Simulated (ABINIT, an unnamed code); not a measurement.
# Excitons of MgS (Niningerite): kernels and approximations, part 2 of 3

Aim: the absorption spectrum of MgS (Niningerite) with electron-hole interaction, and what each part of the kernel does.

ABINIT 10.8.3.22 (patched build) and the unnamed code; LDA and many-body steps on it, plane waves. Known limits of the many-body steps: not at the basis limit; coarse k mesh; bindings not settled in the k mesh.

So far. Step 5 (Excitons): The lowest state lies at 4.739 eV, 0.471 eV under the direct gap. Step 6 (Triplet (no exchange term)): The lowest triplet lies at 4.709 eV; without spin-orbit coupling triplets are dark, so no spectrum is read.

## Step 7: Beyond Tamm-Dancoff

Level of this step: Bethe-Salpeter equation on LDA with a scissors shift, plane waves, norm-conserving pseudopotentials (ABINIT).

run.abi

```
acell 3*1.0 Angstrom
rprim 
  0.000000000000 2.601650000000 2.601650000000
  2.601650000000 0.000000000000 2.601650000000
  2.601650000000 2.601650000000 0.000000000000
ntypat 2
znucl 12 16
natom 2
typat 1 2
xred 
  0.000000000000 0.000000000000 0.000000000000
  0.500000000000 0.500000000000 0.500000000000
pp_dirpath "pseudos"
pseudos "Mg.upf, S.upf"
ecut 38
ngkpt 4 4 4
nshiftk 1
shiftk 0 0 0
kptopt 1
chksymbreak 0
istwfk *1
occopt 1
irdwfk 1
optdriver 99
bs_calctype 1
mbpt_sciss 1.733 eV
bs_loband 6
nband 10
bs_exchange_term 1
bs_coulomb_term 11
bs_coupling 1
bs_algorithm 1
bs_freq_mesh 0 9 0.05 eV
zcut 0.15 eV
ecuteps 4
ecutwfn 19
inclvkb 2
irdscr 1
indata_prefix "in"
outdata_prefix "out"
tmpdata_prefix "tmp"
```

On the command line:

```console
$ abinit run.abi > log
```

Numbers of over 12 decimals in the logs are rounded to 6 here.

Log:

```text
.Version 10.8.3.22 of ABINIT. v10.8.2 released Aug 2026.

 Symmetries : space group Fm -3 m (#225); Bravais cF (face-center cubic)
[... echo of the input left out ...]
== DATASET  1 ==================================================================
-   mpi_nproc: 1, omp_nthreads: -1 (-1 if OMP is not activated)

--- !DatasetInfo
iteration_state: {dtset: 1, }
dimensions: {natom: 2, nkpt: 8, mband: 10, nsppol: 1, nspinor: 1, nspden: 1, mpw: 960, }
cutoff_energies: {ecut:  19.0, pawecutdg:  -1.0, }
electrons: {nelect:   1.60000000E+01, charge:   0.00000000E+00, occopt:   1.00000000E+00, tsmear:   1.00000000E-02, }

 Exciton: Calculation of dielectric properties by solving the Bethe-Salpeter equation
 in frequency domain and reciprocal space on a transitions basis set.
 Based on a program developed by L. Reining, V. Olevano, F. Sottile,
 S. Albrecht, and G. Onida. Incorporated in ABINIT by M. Giantomassi.

.Using double precision arithmetic ; gwpc =  8

[... cell and pseudopotentials left out ...]
--------------------------------------------------------------------------------

 ==== K-mesh for the wavefunctions ====
 Number of points in the irreducible wedge :     8
[... list of points left out ...]
 Together with 48 symmetry operations and time-reversal symmetry
 yields    64 points in the full Brillouin Zone.

 ==== Q-mesh for the screening function ====
 Number of points in the irreducible wedge :     8
[... list of points left out ...]
 Together with 48 symmetry operations and time-reversal symmetry
 yields    64 points in the full Brillouin Zone.

 vcoul_init : cutoff-mode = AUXILIARY_FUNCTION
 q-points for optical limit:   1
     1)      0.000010    0.000020    0.000030
 setmesh: FFT mesh size selected  =    20x   20x   20
[...]
q = (  0.903519  0.000000  0.000000) [r.l.u.]
 q = (  0.000000  0.903519  0.000000) [r.l.u.]
 q = (  0.000000  0.000000  0.903519) [r.l.u.]
 q = ( -0.000000  0.782470  0.782470) [r.l.u.]
 q = (  0.782470  0.000000  0.782470) [r.l.u.]
 q = (  0.782470  0.782470  0.000000) [r.l.u.]
 Number of electrons calculated from density =   15.9562; Expected =   16.0000
 average of density, n =  0.067136
 r_s =    1.5263
 omega_plasma =   24.9939 [eV]

. Writing resonant excitonic Hamiltonian on file out_BSR; file size=   0.00 [Gb].
. Writing coupling excitonic Hamiltonian on file out_BSC; file size=   0.00 [Gb].
. Direct diagonalization of the full excitonic Hamiltonian, Matrix size= 768
. Using LAPACK sequential version to solve FHv = ev with H positive definite.
 First excitonic eigenvalue:    4.74 [eV].
 Last  excitonic eigenvalue:   12.94 [eV].

 GW  direct gap       5.21  0.00 [eV]
 EXC direct gap       4.74  0.00 [eV]
 EXC binding energy   0.47  0.00 [eV]

 Excitonic eigenvalues up to the GW energy gap [eV]
385 (  4.74  0.00)
386 (  4.74  0.00)
387 (  4.74  0.00)

 Macroscopic dielectric function:
 omega [eV] <KS_RPA_nlf>  <GW_RPA_nlf>  <BSE>
   0.0000   6.6073   0.0000   5.2591   0.0000   5.5774   0.0000
   0.0500   6.6078   0.0030   5.2593   0.0012   5.5777   0.0018
   0.1000   6.6093   0.0060   5.2599   0.0025   5.5786   0.0035
[...]
0.4000   6.6395   0.0244   5.2724   0.0100   5.5962   0.0142
   0.4500   6.6482   0.0276   5.2759   0.0113   5.6012   0.0160

 Writing KS-RPA macroscopic dielectric function without local fields to file: out_RPA_NLF_MDF
 Writing GW-RPA macroscopic dielectric function without local fields to file: out_GW_NLF_MDF
 Writing EXC Macroscopic dielectric function to file: out_EXC_MDF

== END DATASET(S) ==============================================================
================================================================================

 -outvars: echo values of variables after computation  --------
           etotal      0.0000000000E+00
            nband          10
             nkpt           8
          spgroup         225
 [... the other variables as echoed above ...]

 Calculation completed.
```

On 1 MPI rank of Arm Neoverse V1, shared host.

This step gave:

| Item | Value |
| --- | --- |
| direct gap of the transition levels | 5.209 eV |
| transitions in the window | 384 |
| lowest state | 4.74 eV |
| binding of the lowest state below the direct gap | 0.4693 eV |
| Coulomb term of one mesh cell | 0.4788 eV |

The binding is 0.98 times the screened Coulomb term of one mesh cell (0.48 eV), so it is not shown settled.

The lowest state lies at 4.740 eV, 0.469 eV under the direct gap.

## Step 8: RPA with local fields (no direct term)

run.abi, as its differences from that of step 7:

```diff
@@ -27,8 +27,8 @@
 bs_loband 6
-nband 10
+nband 11
 bs_exchange_term 1
-bs_coulomb_term 11
-bs_coupling 1
-bs_algorithm 1
-bs_freq_mesh 0 9 0.05 eV
+bs_coulomb_term 0
+bs_coupling 0
+bs_algorithm 2
+bs_freq_mesh 0 11 0.1 eV
 zcut 0.15 eV
@@ -38,2 +38,4 @@
 irdscr 1
+bs_haydock_niter 300
+bs_haydock_tol -0.02 0
 indata_prefix "in"
```

On the command line:

```console
$ abinit run.abi > log
```

Log:

```text
.Version 10.8.3.22 of ABINIT. v10.8.2 released Aug 2026.

 Symmetries : space group Fm -3 m (#225); Bravais cF (face-center cubic)
[... echo of the input left out ...]
== DATASET  1 ==================================================================
-   mpi_nproc: 1, omp_nthreads: -1 (-1 if OMP is not activated)

--- !DatasetInfo
iteration_state: {dtset: 1, }
dimensions: {natom: 2, nkpt: 8, mband: 11, nsppol: 1, nspinor: 1, nspden: 1, mpw: 960, }
cutoff_energies: {ecut:  19.0, pawecutdg:  -1.0, }
[...]
0.1000   7.0189   0.0062   5.6005   0.0026   5.3324   0.0023
   0.2000   7.0250   0.0124   5.6031   0.0052   5.3346   0.0046
[...]
0.8000   7.1522   0.0524   5.6554   0.0212   5.3807   0.0187
   0.9000   7.1894   0.0599   5.6705   0.0241   5.3940   0.0212

== END DATASET(S) ==============================================================
================================================================================

 -outvars: echo values of variables after computation  --------
           etotal      0.0000000000E+00
            nband          11
             nkpt           8
          spgroup         225
 [... the other variables as echoed above ...]

 Calculation completed.
```

This step gave:

```
direct gap of the transition levels : 5.209 eV
transitions in the window           : 576
```

## Step 9: Dielectric constant by perturbation theory

This step: unnamed code; DFT, LDA, linear response to an electric field, plane waves, PAW.

The response to a uniform field gives ε∞, a yardstick for the screening that GW builds on its mesh.

input.yaml

```yaml
crystal:
  lattice:
    - [0.0, 2.60165, 2.60165]
    - [2.60165, 0.0, 2.60165]
    - [2.60165, 2.60165, 0.0]
  atoms:
    - { symbol: Mg, position: [0.0, 0.0, 0.0] }
    - { symbol: S, position: [0.5, 0.5, 0.5] }
kpoints:
  mp_grid: { grid: [8, 8, 8] }
hamiltonian:
  xc: lda
scf:
  occupations: { method: fixed }
dielectric: {}
```

On the command line:

```console
$ dft run input.yaml --threads 1 --pin off --max-ram 1382MiB --backend cpu --events-out ev --progress --plain --runs-dir out
```

Log:

```text
Engine: dft, aarch64-unknown-linux-gnu
Pseudopotentials: kind: paw
Pseudopotential: Mg, paw, valence charge 10, recommended cutoff 420 eV (normal), Mg.paw
Pseudopotential: S, paw, valence charge 6, recommended cutoff 420 eV (normal), S.paw
Functional definition: SPW92
  exchange = slater_x
  correlation = pw_c
Crystal: 2 atoms, lattice volume = 35.219 Å³
[...]
site 0:
         2.33622   -0.00000    0.00000
         0.00000    2.33622    0.00000
        -0.00000    0.00000    2.33622
    site 1:
        -2.33622    0.00000   -0.00000
        -0.00000   -2.33622   -0.00000
         0.00000   -0.00000   -2.33622
  Z* charge neutrality: 1.075e-4 e pre-enforcement
  solved inside a basis spanned on kpoints, on 8×8×8 k-points, its susceptibility summed on 12×12×12: ε∞ is read to err by 1.4e-2, Z* by 1.1e-2 e (field_mesh: kpoints solves on kpoints); Z* is corrected for what the basis lacks
[key lines of the parts left out:]
SCF converged after 7 iterations
Free energy (F): -2774.162827 eV
Fermi energy:    6.187173 eV
```

Wall time 20 s (1 thread); peak memory 0.35 GiB.

The field response gives a mean ε∞ of 5.59, which the model screening below takes as its input.

## Step 10: Model screening

This step: ABINIT 10.8.3.22 (patched build); Bethe-Salpeter equation on LDA with a scissors shift, plane waves, norm-conserving pseudopotentials.

run.abi, as its differences from that of step 8:

```diff
@@ -29,3 +29,3 @@
 bs_exchange_term 1
-bs_coulomb_term 0
+bs_coulomb_term 21
 bs_coupling 0
@@ -37,3 +37,4 @@
 inclvkb 2
-irdscr 1
+mdf_epsinf 5.59
+irdden 1
 bs_haydock_niter 300
```

On the command line:

```console
$ abinit run.abi > log
```

Log:

```text
.Version 10.8.3.22 of ABINIT. v10.8.2 released Aug 2026.

 Symmetries : space group Fm -3 m (#225); Bravais cF (face-center cubic)
[... echo of the input left out ...]
== DATASET  1 ==================================================================
-   mpi_nproc: 1, omp_nthreads: -1 (-1 if OMP is not activated)

--- !DatasetInfo
iteration_state: {dtset: 1, }
dimensions: {natom: 2, nkpt: 8, mband: 11, nsppol: 1, nspinor: 1, nspden: 1, mpw: 960, }
cutoff_energies: {ecut:  19.0, pawecutdg:  -1.0, }
[...]
0.1000   7.0189   0.0062   5.6005   0.0026   6.0880   0.0037
   0.2000   7.0250   0.0124   5.6031   0.0052   6.0917   0.0074
[...]
0.8000   7.1522   0.0524   5.6554   0.0212   6.1670   0.0307
   0.9000   7.1894   0.0599   5.6705   0.0241   6.1887   0.0349

== END DATASET(S) ==============================================================
================================================================================

 -outvars: echo values of variables after computation  --------
           etotal      0.0000000000E+00
            nband          11
             nkpt           8
          spgroup         225
 [... the other variables as echoed above ...]

 Calculation completed.
```

This step gave:

```
direct gap of the transition levels : 5.209 eV
transitions in the window           : 576
Coulomb term of one mesh cell       : 0.5582 eV
```

## Step 11: Empty states on the mesh, 6×6×6 mesh, 22 bands

This step: DFT, LDA, plane waves, norm-conserving pseudopotentials.

run.abi

```
acell 3*1.0 Angstrom
rprim 
  0.000000000000 2.601650000000 2.601650000000
  2.601650000000 0.000000000000 2.601650000000
  2.601650000000 2.601650000000 0.000000000000
ntypat 2
znucl 12 16
natom 2
typat 1 2
xred 
  0.000000000000 0.000000000000 0.000000000000
  0.500000000000 0.500000000000 0.500000000000
pp_dirpath "pseudos"
pseudos "Mg.upf, S.upf"
ecut 38
ngkpt 6 6 6
nshiftk 1
shiftk 0.11 0.21 0.31
kptopt 3
chksymbreak 0
iscf -2
irdden 1
istwfk *1
nband 22
nbdbuf 4
tolwfr 1e-09
nstep 60
prtvol 0
indata_prefix "in"
outdata_prefix "out"
tmpdata_prefix "tmp"
```

On the command line:

```console
$ abinit run.abi > log
```

Log:

```text
.Version 10.8.3.22 of ABINIT. v10.8.2 released Aug 2026.

 Symmetries : space group Fm -3 m (#225); Bravais cF (face-center cubic)
[... echo of the input left out ...]
== DATASET  1 ==================================================================
-   mpi_nproc: 1, omp_nthreads: -1 (-1 if OMP is not activated)

--- !DatasetInfo
iteration_state: {dtset: 1, }
dimensions: {natom: 2, nkpt: 216, mband: 22, nsppol: 1, nspinor: 1, nspden: 1, mpw: 2698, }
cutoff_energies: {ecut:  38.0, pawecutdg:  -1.0, }
[...]
-2.57042   -1.37272   -1.37271   -1.37271   -0.31261    0.14595    0.15027    0.15110
   0.28474    0.43578    0.44106    0.44182    0.51804    0.52644    0.61261    0.62846
   0.62884    0.63771    0.92141    1.08405    1.08616    1.09219
 prteigrs : prtvol=0 or 1, do not print more k-points.

== END DATASET(S) ==============================================================
================================================================================

 -outvars: echo values of variables after computation  --------
            nband          22
             nkpt         216
          spgroup         225
 [... the other variables as echoed above ...]

 Calculation completed.
```

This step gave:

* gap: 2.644 eV
* k of the valence top: 0.0183, 0.035, 0.0517
* k of the conduction bottom: 0.0183, -0.465, -0.4483
* least direct gap: 3.637 eV
* k points computed: 216
* lowest point of the top converged band, above the valence top: 13.24 eV

On this mesh the gap is 2.644 eV.

## Step 12: Denser, shifted k mesh (6×6×6)

This step: Bethe-Salpeter equation on LDA with a scissors shift, plane waves, norm-conserving pseudopotentials.

run.abi, as its differences from that of step 11:

```diff
@@ -20,10 +20,23 @@
 chksymbreak 0
-iscf -2
+istwfk *1
+occopt 1
+irdwfk 1
+optdriver 99
+bs_calctype 1
+mbpt_sciss 1.733 eV
+bs_loband 6
+nband 11
+bs_exchange_term 1
+bs_coulomb_term 21
+bs_coupling 0
+bs_algorithm 2
+bs_freq_mesh 0 11 0.1 eV
+zcut 0.15 eV
+ecuteps 3
+ecutwfn 19
+inclvkb 2
+mdf_epsinf 5.59
 irdden 1
-istwfk *1
-nband 22
-nbdbuf 4
-tolwfr 1e-09
-nstep 60
-prtvol 0
+bs_haydock_niter 300
+bs_haydock_tol -0.02 0
 indata_prefix "in"
```

On the command line:

```console
$ abinit run.abi > log
```

Log:

```text
.Version 10.8.3.22 of ABINIT. v10.8.2 released Aug 2026.

 Symmetries : space group Fm -3 m (#225); Bravais cF (face-center cubic)
[... echo of the input left out ...]
== DATASET  1 ==================================================================
-   mpi_nproc: 1, omp_nthreads: -1 (-1 if OMP is not activated)

--- !DatasetInfo
iteration_state: {dtset: 1, }
dimensions: {natom: 2, nkpt: 216, mband: 11, nsppol: 1, nspinor: 1, nspden: 1, mpw: 950, }
cutoff_energies: {ecut:  19.0, pawecutdg:  -1.0, }
[...]
0.1000   5.8330   0.0041   4.7716   0.0018   5.1830   0.0026
   0.2000   5.8371   0.0082   4.7734   0.0037   5.1856   0.0052
[...]
0.8000   5.9202   0.0340   4.8106   0.0151   5.2386   0.0216
   0.9000   5.9444   0.0387   4.8213   0.0170   5.2539   0.0245

== END DATASET(S) ==============================================================
================================================================================

 -outvars: echo values of variables after computation  --------
           etotal      0.0000000000E+00
            nband          11
             nkpt         216
          spgroup         225
 [... the other variables as echoed above ...]

 Calculation completed.
```

This step gave:

* direct gap of the transition levels: 5.370 eV
* transitions in the window: 1944
* Coulomb term of one mesh cell: 0.3722 eV

The ε₂ has structure finer than the step of the table below, so its rows give means over 0.5 eV, whole bins alone (the curve runs from 0 to 10.9 eV). Peaks (eV: height): BSE 6.30: 20.8, 7.10: 12.3, 9.00: 6.91; no electron-hole interaction 6.90: 14.1, 7.70: 17.7, 9.30: 10.3; Kohn-Sham, no shift 5.10: 14.0, 6.00: 17.4, 7.60: 10.2.

Mean over the three Cartesian directions of q; broadening 0.15 eV; transition window only. Limits: finite bands, cutoff and mesh; exciton not shown settled in the k mesh. The ε₂ by photon energy; means over each step:

```tsv
photon energy (eV)	BSE	no electron-hole interaction	Kohn-Sham, no shift
0.5	0.0132	0.00928	0.0207
1.0	0.0274	0.0191	0.0437
1.5	0.0438	0.0300	0.0718
2.0	0.0640	0.0428	0.110
2.5	0.0909	0.0586	0.170
3.0	0.130	0.0795	0.298
3.5	0.192	0.109	0.942
4.0	0.309	0.154	1.39
4.5	0.670	0.236	3.94
5.0	2.41	0.518	11.0
5.5	4.51	1.26	10.9
6.0	14.4	2.42	15.5
6.5	14.6	7.11	8.97
7.0	10.9	11.8	7.40
7.5	7.96	13.9	9.85
8.0	4.58	12.4	8.38
8.5	5.21	7.21	5.81
9.0	6.75	8.79	3.43
9.5	5.90	9.55	2.19
10.0	5.13	6.87	1.42
10.5	3.21	4.56	0.968
```

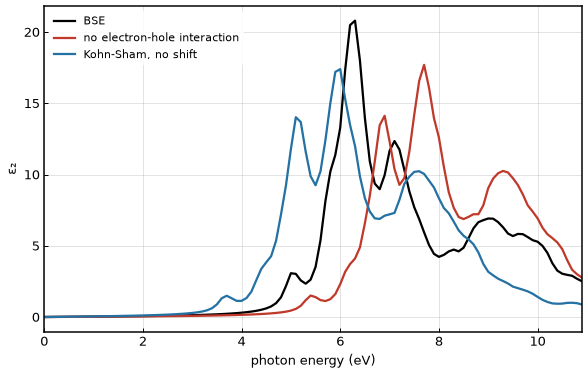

ε₂ against photon energy.

## Step 13: Empty states on the mesh, 8×8×8 mesh, 22 bands

This step: DFT, LDA, plane waves, norm-conserving pseudopotentials.

run.abi

```
acell 3*1.0 Angstrom
rprim 
  0.000000000000 2.601650000000 2.601650000000
  2.601650000000 0.000000000000 2.601650000000
  2.601650000000 2.601650000000 0.000000000000
ntypat 2
znucl 12 16
natom 2
typat 1 2
xred 
  0.000000000000 0.000000000000 0.000000000000
  0.500000000000 0.500000000000 0.500000000000
pp_dirpath "pseudos"
pseudos "Mg.upf, S.upf"
ecut 38
ngkpt 8 8 8
nshiftk 1
shiftk 0.11 0.21 0.31
kptopt 3
chksymbreak 0
iscf -2
irdden 1
istwfk *1
nband 22
nbdbuf 4
tolwfr 1e-09
nstep 60
prtvol 0
indata_prefix "in"
outdata_prefix "out"
tmpdata_prefix "tmp"
```

On the command line:

```console
$ abinit run.abi > log
```

Log:

```text
.Version 10.8.3.22 of ABINIT. v10.8.2 released Aug 2026.

 Symmetries : space group Fm -3 m (#225); Bravais cF (face-center cubic)
[... echo of the input left out ...]
== DATASET  1 ==================================================================
-   mpi_nproc: 1, omp_nthreads: -1 (-1 if OMP is not activated)

--- !DatasetInfo
iteration_state: {dtset: 1, }
dimensions: {natom: 2, nkpt: 512, mband: 22, nsppol: 1, nspinor: 1, nspden: 1, mpw: 2697, }
cutoff_energies: {ecut:  38.0, pawecutdg:  -1.0, }
[...]
-2.57042   -1.37271   -1.37271   -1.37271   -0.31292    0.14833    0.15083    0.15130
   0.28243    0.43732    0.44033    0.44077    0.52188    0.52682    0.60984    0.62769
   0.62789    0.63315    0.91975    1.08820    1.08938    1.09284
 prteigrs : prtvol=0 or 1, do not print more k-points.

== END DATASET(S) ==============================================================
================================================================================

 -outvars: echo values of variables after computation  --------
            nband          22
             nkpt         512
          spgroup         225
 [... the other variables as echoed above ...]

 Calculation completed.
```

Hardware: 1 MPI rank.

This step gave:

```yaml
gap: 2.607 eV
k_of_the_valence_top: 0.0138, 0.0263, 0.0388
k_of_the_conduction_bottom: 0.0138, -0.4737, -0.4612
least_direct_gap: 3.568 eV
k_points_computed: 512
lowest_point_of_the_top_converged_band_above_the_valence_top: 13.11 eV
```

On this mesh the gap is 2.607 eV.

[end of part 2 of 3]

[Paths, hosts, dates, memory and timing lines, banners, echoed tables and standing remarks are left out of the program output.]

[Logs are printed without paths, hosts, clocks, repeated set-up lines and the standing remarks that a program may print on its own settings, such as how far it seeks lower states.]

[Runs of the session that timed out or met a known fault of the program may be left out.]

[Hosts, paths, dates, database ids (printed as entryN), source tags and the programs' standing remarks are cut or masked in the printed files.]

[G0W0 gaps are taken among the corrected bands and points alone; a level outside them can change the order at an edge.]

[Where the unnamed code stands beside ABINIT at settings called matched, ABINIT's density can come from a denser mesh and the files from another edition; pairs whose starting gaps differed by over 0.03 eV were left out, so agreement reads better than it is.]
